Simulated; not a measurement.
## Where V_N (site 1) puts its levels in the gap of Si3N4 (P6_3/m)

Aim: at which Fermi levels does V_N (site 1) in Si3N4 (P6_3/m) change its charge? The model is a cell of 126 host atoms with 1 N taken out.

Main program and level: unnamed code; place-levels on PBEsol runs: charge-transition levels and formation energies with image-charge correction and potential alignment at the atomic sites; PAW set soft_1.

### 1. The structure

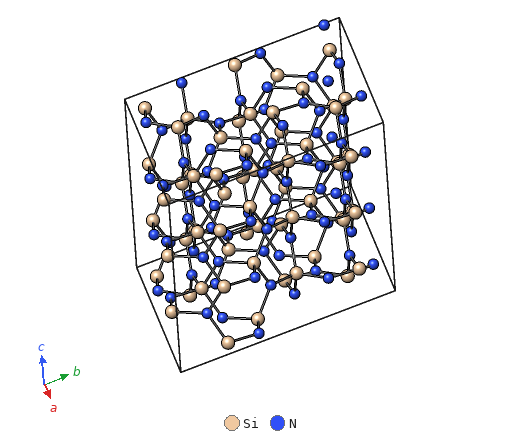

The cell as given, slightly off an axis (silicon light orange, nitrogen blue). Bonds to atoms that aren't drawn are left out. Some periodic images of atoms are drawn too.

The cell holds 125 atoms: 54 Si and 71 N. Cell: a = 13.206 Å, b = 13.206 Å, c = 8.731 Å, α = 90.0°, β = 90.0°, γ = 120.0°. It derives from Si3N4 (space group P6_3/m). Nearest the centre at fractional (0.576, 0.453, 0.583): Si100 at 1.74 Å, Si59 at 1.74 Å, Si56 at 1.74 Å, N62 at 2.78 Å, N122 at 2.82 Å, N81 at 2.82 Å, N115 at 2.82 Å, N74 at 2.82 Å.

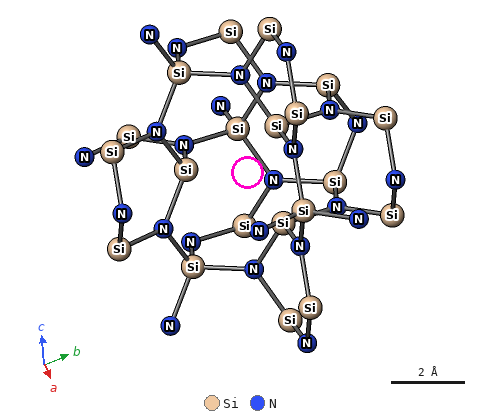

The atoms within 5 Å of the centre. A ring marks the centre wherever it is empty.

The host's dielectric constants go in as inputs: (4.29, 4.29, 4.37) for the electrons alone, (8.29, 8.29, 8.25) with the ions, from a response run on this crystal (DFPT, PBEsol) at that run's own cell.

The cell's shortest repeat is 8.7 Å.

### 2. What was run first

A transition level is the Fermi level at which two charge states cost the same, so each charge needs its own total energy, at its own relaxed structure.

Each atom starts 0.05 Å or so off its site in a random direction: a symmetric start keeps its symmetry, and would miss off-centre moves and Jahn–Teller distortions. Forces are taken at one point at (¼, ¼, ¼). The cell holds 1 electron fewer than the neutral one, with a uniform background that keeps it neutral on the whole.

The sampling was tested on the host first: at the k-points planned (1x1x1 shifted 0.25 0.25 0.25) its energy lies 0.000 eV an atom from the dense-mesh value, under the bound of 0.02 eV set for this test; that bounds the host's error, not the defect's.

One of the inputs; charge, spin and start change from state to state.

qp1.relax/input.yaml

```yaml
crystal:
  lattice:
    - [11.43668588, 6.60297367, 0.0]
    - [-11.43668588, 6.60297367, 0.0]
    - [0.0, 0.0, 8.73076733]
  atoms:
    - { symbol: Si, position: [0.01950046, 0.80655545, 0.25] }
    - { symbol: Si, position: [0.3528338, 0.47322211, 0.25] }
    - { symbol: Si, position: [0.68616713, 0.13988878, 0.25] }
    - { symbol: Si, position: [0.21294502, 0.01950046, 0.08333333] }
    - { symbol: Si, position: [0.54627835, 0.68616713, 0.08333333] }
    - { symbol: Si, position: [0.87961168, 0.3528338, 0.08333333] }
    - { symbol: Si, position: [0.13988878, 0.45372165, 0.08333333] }
    - { symbol: Si, position: [0.47322211, 0.12038832, 0.08333333] }
    - { symbol: Si, position: [0.80655545, 0.78705498, 0.08333333] }
    - { symbol: Si, position: [0.19344455, 0.21294502, 0.25] }
    - { symbol: Si, position: [0.52677789, 0.87961168, 0.25] }
    - { symbol: Si, position: [0.86011122, 0.54627835, 0.25] }
    - { symbol: Si, position: [0.12038832, 0.6471662, 0.25] }
    - { symbol: Si, position: [0.45372165, 0.31383287, 0.25] }
    - { symbol: Si, position: [0.78705498, 0.98049954, 0.25] }
    - { symbol: Si, position: [0.31383287, 0.86011122, 0.08333333] }
    - { symbol: Si, position: [0.6471662, 0.52677789, 0.08333333] }
    - { symbol: Si, position: [0.98049954, 0.19344455, 0.08333333] }
    - { symbol: "N", position: [0.0, 0.66666667, 0.25] }
    - { symbol: "N", position: [0.33333333, 0.33333333, 0.25] }
    - { symbol: "N", position: [0.66666667, 0.0, 0.25] }
    - { symbol: "N", position: [0.0, 0.33333333, 0.08333333] }
    - { symbol: "N", position: [0.33333333, 0.0, 0.08333333] }
    - { symbol: "N", position: [0.66666667, 0.66666667, 0.08333333] }
    - { symbol: "N", position: [0.21345843, 0.45653274, 0.25] }
    - { symbol: "N", position: [0.54679176, 0.12319941, 0.25] }
    - { symbol: "N", position: [0.8801251, 0.78986608, 0.25] }
    - { symbol: "N", position: [0.09025902, 0.8801251, 0.08333333] }
    - { symbol: "N", position: [0.42359235, 0.54679176, 0.08333333] }
    - { symbol: "N", position: [0.75692569, 0.21345843, 0.08333333] }
    - { symbol: "N", position: [0.12319941, 0.57640765, 0.08333333] }
    - { symbol: "N", position: [0.45653274, 0.24307431, 0.08333333] }
    - { symbol: "N", position: [0.78986608, 0.90974098, 0.08333333] }
    - { symbol: "N", position: [0.21013392, 0.09025902, 0.25] }
    - { symbol: "N", position: [0.54346726, 0.75692569, 0.25] }
    - { symbol: "N", position: [0.87680059, 0.42359235, 0.25] }
    - { symbol: "N", position: [0.1198749, 0.21013392, 0.08333333] }
    - { symbol: "N", position: [0.45320824, 0.87680059, 0.08333333] }
    - { symbol: "N", position: [0.78654157, 0.54346726, 0.08333333] }
    - { symbol: "N", position: [0.24307431, 0.78654157, 0.25] }
    - { symbol: "N", position: [0.57640765, 0.45320824, 0.25] }
    - { symbol: "N", position: [0.90974098, 0.1198749, 0.25] }
    - { symbol: Si, position: [0.01950046, 0.80655545, 0.58333333] }
    - { symbol: Si, position: [0.3528338, 0.47322211, 0.58333333] }
    - { symbol: Si, position: [0.68616713, 0.13988878, 0.58333333] }
    - { symbol: Si, position: [0.21294502, 0.01950046, 0.41666667] }
    - { symbol: Si, position: [0.54627835, 0.68616713, 0.41666667] }
    - { symbol: Si, position: [0.87961168, 0.3528338, 0.41666667] }
    - { symbol: Si, position: [0.13988878, 0.45372165, 0.41666667] }
    - { symbol: Si, position: [0.47322211, 0.12038832, 0.41666667] }
    - { symbol: Si, position: [0.80655545, 0.78705498, 0.41666667] }
    - { symbol: Si, position: [0.19344455, 0.21294502, 0.58333333] }
    - { symbol: Si, position: [0.52677789, 0.87961168, 0.58333333] }
    - { symbol: Si, position: [0.86011122, 0.54627835, 0.58333333] }
    - { symbol: Si, position: [0.12038832, 0.6471662, 0.58333333] }
    - { symbol: Si, position: [0.45372165, 0.31383287, 0.58333333] }
    - { symbol: Si, position: [0.78705498, 0.98049954, 0.58333333] }
    - { symbol: Si, position: [0.31383287, 0.86011122, 0.41666667] }
    - { symbol: Si, position: [0.6471662, 0.52677789, 0.41666667] }
    - { symbol: Si, position: [0.98049954, 0.19344455, 0.41666667] }
    - { symbol: "N", position: [0.0, 0.66666667, 0.58333333] }
    - { symbol: "N", position: [0.33333333, 0.33333333, 0.58333333] }
    - { symbol: "N", position: [0.66666667, 0.0, 0.58333333] }
    - { symbol: "N", position: [0.0, 0.33333333, 0.41666667] }
    - { symbol: "N", position: [0.33333333, 0.0, 0.41666667] }
    - { symbol: "N", position: [0.66666667, 0.66666667, 0.41666667] }
    - { symbol: "N", position: [0.21345843, 0.45653274, 0.58333333] }
    - { symbol: "N", position: [0.54679176, 0.12319941, 0.58333333] }
    - { symbol: "N", position: [0.8801251, 0.78986608, 0.58333333] }
    - { symbol: "N", position: [0.09025902, 0.8801251, 0.41666667] }
    - { symbol: "N", position: [0.42359235, 0.54679176, 0.41666667] }
    - { symbol: "N", position: [0.75692569, 0.21345843, 0.41666667] }
    - { symbol: "N", position: [0.12319941, 0.57640765, 0.41666667] }
    - { symbol: "N", position: [0.45653274, 0.24307431, 0.41666667] }
    - { symbol: "N", position: [0.78986608, 0.90974098, 0.41666667] }
    - { symbol: "N", position: [0.21013392, 0.09025902, 0.58333333] }
    - { symbol: "N", position: [0.54346726, 0.75692569, 0.58333333] }
    - { symbol: "N", position: [0.87680059, 0.42359235, 0.58333333] }
    - { symbol: "N", position: [0.1198749, 0.21013392, 0.41666667] }
    - { symbol: "N", position: [0.45320824, 0.87680059, 0.41666667] }
    - { symbol: "N", position: [0.78654157, 0.54346726, 0.41666667] }
    - { symbol: "N", position: [0.24307431, 0.78654157, 0.58333333] }
    - { symbol: "N", position: [0.90974098, 0.1198749, 0.58333333] }
    - { symbol: Si, position: [0.01950046, 0.80655545, 0.91666667] }
    - { symbol: Si, position: [0.3528338, 0.47322211, 0.91666667] }
    - { symbol: Si, position: [0.68616713, 0.13988878, 0.91666667] }
    - { symbol: Si, position: [0.21294502, 0.01950046, 0.75] }
    - { symbol: Si, position: [0.54627835, 0.68616713, 0.75] }
    - { symbol: Si, position: [0.87961168, 0.3528338, 0.75] }
    - { symbol: Si, position: [0.13988878, 0.45372165, 0.75] }
    - { symbol: Si, position: [0.47322211, 0.12038832, 0.75] }
    - { symbol: Si, position: [0.80655545, 0.78705498, 0.75] }
    - { symbol: Si, position: [0.19344455, 0.21294502, 0.91666667] }
    - { symbol: Si, position: [0.52677789, 0.87961168, 0.91666667] }
    - { symbol: Si, position: [0.86011122, 0.54627835, 0.91666667] }
    - { symbol: Si, position: [0.12038832, 0.6471662, 0.91666667] }
    - { symbol: Si, position: [0.45372165, 0.31383287, 0.91666667] }
    - { symbol: Si, position: [0.78705498, 0.98049954, 0.91666667] }
    - { symbol: Si, position: [0.31383287, 0.86011122, 0.75] }
    - { symbol: Si, position: [0.6471662, 0.52677789, 0.75] }
    - { symbol: Si, position: [0.98049954, 0.19344455, 0.75] }
    - { symbol: "N", position: [0.0, 0.66666667, 0.91666667] }
    - { symbol: "N", position: [0.33333333, 0.33333333, 0.91666667] }
    - { symbol: "N", position: [0.66666667, 0.0, 0.91666667] }
    - { symbol: "N", position: [0.0, 0.33333333, 0.75] }
    - { symbol: "N", position: [0.33333333, 0.0, 0.75] }
    - { symbol: "N", position: [0.66666667, 0.66666667, 0.75] }
    - { symbol: "N", position: [0.21345843, 0.45653274, 0.91666667] }
    - { symbol: "N", position: [0.54679176, 0.12319941, 0.91666667] }
    - { symbol: "N", position: [0.8801251, 0.78986608, 0.91666667] }
    - { symbol: "N", position: [0.09025902, 0.8801251, 0.75] }
    - { symbol: "N", position: [0.42359235, 0.54679176, 0.75] }
    - { symbol: "N", position: [0.75692569, 0.21345843, 0.75] }
    - { symbol: "N", position: [0.12319941, 0.57640765, 0.75] }
    - { symbol: "N", position: [0.45653274, 0.24307431, 0.75] }
    - { symbol: "N", position: [0.78986608, 0.90974098, 0.75] }
    - { symbol: "N", position: [0.21013392, 0.09025902, 0.91666667] }
    - { symbol: "N", position: [0.54346726, 0.75692569, 0.91666667] }
    - { symbol: "N", position: [0.87680059, 0.42359235, 0.91666667] }
    - { symbol: "N", position: [0.1198749, 0.21013392, 0.75] }
    - { symbol: "N", position: [0.45320824, 0.87680059, 0.75] }
    - { symbol: "N", position: [0.78654157, 0.54346726, 0.75] }
    - { symbol: "N", position: [0.24307431, 0.78654157, 0.91666667] }
    - { symbol: "N", position: [0.57640765, 0.45320824, 0.91666667] }
    - { symbol: "N", position: [0.90974098, 0.1198749, 0.91666667] }
  host:
    repeats: [1, 1, 3]
    atoms:
      - { symbol: Si, position: [0.01950046, 0.80655545, 0.75] }
      - { symbol: Si, position: [0.3528338, 0.47322211, 0.75] }
      # ... 40 more atoms of the perfect host
total_charge: 1
basis:
  ecutwfc: 420
  xc_grid: 2
hamiltonian:
  xc: pbesol
  pseudopotentials: { kind: paw, paw: { folder: soft_1 }, xc_functional: pbe }
kpoints:
  mp_grid: { grid: [1, 1, 1], shift: [0.25, 0.25, 0.25] }
scf:
  occupations: { method: fixed }
  max_iter: 80
output:
  forces: true
  charged_corrections:
    epsilon: [4.29, 4.29, 4.37]
    static_epsilon: [8.29, 8.29, 8.25]
    defect_position: [0.576408, 0.453208, 0.583333]
relax:
  f_tol: 0.02
  max_steps: 80
  random_displacement: { amplitude: 0.05, seed: 1796 }
checkpoint:
  write: "../qp1.relax.run"
  compress: false
  write_wavefunctions: true
  write_every: 100000
```

Started as:

```bash
$ dft run input.yaml --threads 8 --pin off --max-ram 22609MiB --backend cpu --events-out ev --progress --plain --runs-dir out
```

The relaxed structure is kept and the sampling changed to a 2×2×2 shifted mesh.

The run of this state that the levels use, under PBEsol:

qp1.point/input.yaml

```yaml
crystal:
  checkpoint: "../qp1.relax.run"
  host: checkpoint
total_charge: 1
basis:
  ecutwfc: 420
  xc_grid: 2
hamiltonian:
  xc: pbesol
  pseudopotentials: { kind: paw, paw: { folder: soft_1 }, xc_functional: pbe }
kpoints:
  mp_grid: { grid: [2, 2, 2], shift: [0.5, 0.5, 0.5] }
scf:
  occupations: { method: fermi_dirac, width: 0.01 }
  max_iter: 80
output:
  forces: true
  eigenvalues: true
  charged_corrections:
    epsilon: [4.29, 4.29, 4.37]
    static_epsilon: [8.29, 8.29, 8.25]
    defect_position: [0.576408, 0.453208, 0.583333]
  eigenstates: { localisation: true }
  populations: true
  band_densities: [{ bands: [v1, v1] }, { bands: [c1, c1] }]
  write_density: true
  write_potential: true
  volumetric_format: npy
checkpoint:
  read: "../qp1.relax.run"
  write: "../qp1.point.run"
  compress: false
  write_wavefunctions: false
  write_every: 100000
```

Relaxations under PBEsol at one point at (¼, ¼, ¼); times on 8 threads of Arm Neoverse V2, shared host:

```tsv
charge	moment (μB)	occupations	outcome	steps	largest displacement against the far atoms (Å)	time
0	1	fixed	converged	9	0.22	5 min
+1	0	fixed	converged	8	0.08	1.9 min
+2	1	fixed	not converged	-	-	2.8 min
+2	1	fermi-dirac	converged	7	0.06	5.3 min
+3	0	fixed	not converged	-	-	72 s
+3	0	fermi-dirac	converged	7	0.06	2.3 min
+3	2	fixed	converged	6	0.06	4.8 min
```

Single points under PBEsol at a 2×2×2 shifted mesh; times on 8 threads of Arm Neoverse V2, shared host:

```tsv
charge	moment (μB)	occupations	outcome	time
0	1	fermi-dirac	converged	4.9 min
+1	0	fermi-dirac	converged	1.9 min
+2	1	fermi-dirac	converged	5.2 min
+3	0	fermi-dirac	converged	2.3 min
+3	2	fermi-dirac	converged	6 min
```

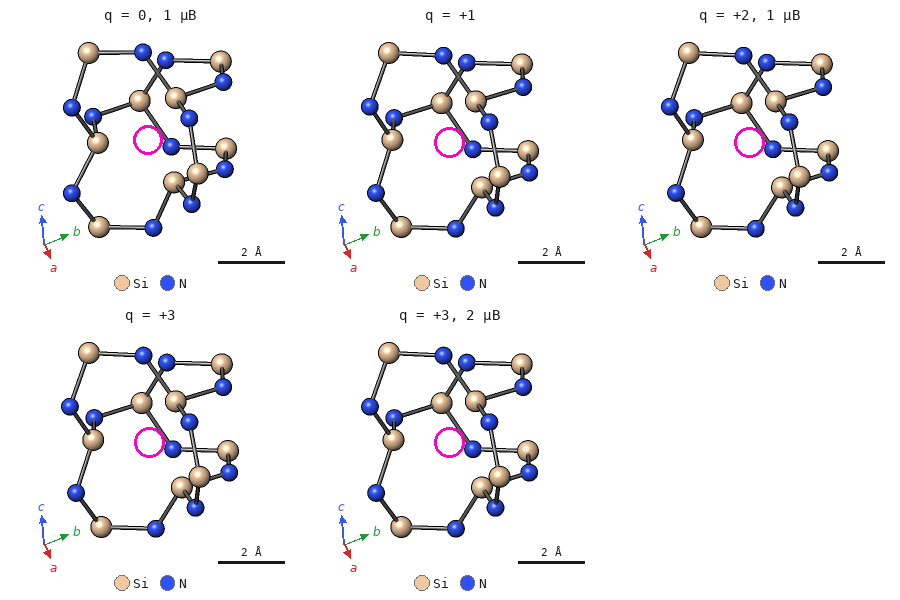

The structures near the centre after relaxation with PBEsol, by charge. A ring marks the centre wherever it is empty.

Distances (Å) from the ideal centre to the nearest atoms after relaxation with PBEsol:

```tsv
charge	moment (μB)	1.	2.	3.	4.	5.	6.
0	1	Si 1.56	Si 1.61	Si 1.79	N 2.63	N 2.70	N 2.72
+1	0	Si 1.73	Si 1.73	Si 1.82	N 2.76	N 2.78	N 2.78
+2	1	Si 1.73	Si 1.73	Si 1.81	N 2.75	N 2.78	N 2.78
+3	0	Si 1.73	Si 1.73	Si 1.79	N 2.75	N 2.78	N 2.78
+3	2	Si 1.73	Si 1.73	Si 1.78	N 2.75	N 2.77	N 2.77
```

(Part 1 of 2 ends here.)

[Logs are printed without paths, hosts, clocks, repeated set-up lines and the standing remarks that a program may print on its own settings, such as how far it seeks lower states.]

[Hosts, paths, dates, database ids (printed as entryN), source tags and the programs' standing remarks are cut or masked in the printed files.]

[Where a table of states has a column of steps, it counts the stored structures, which are thinned; the runs took as many ionic steps or more.]

[A defect's name tells the site on which it was built; relaxed atoms can leave that site.]

[For some hosts the program warned that the k-mesh of the response run may be too coarse for force constants and the static dielectric constant; such warnings are not shown here.]
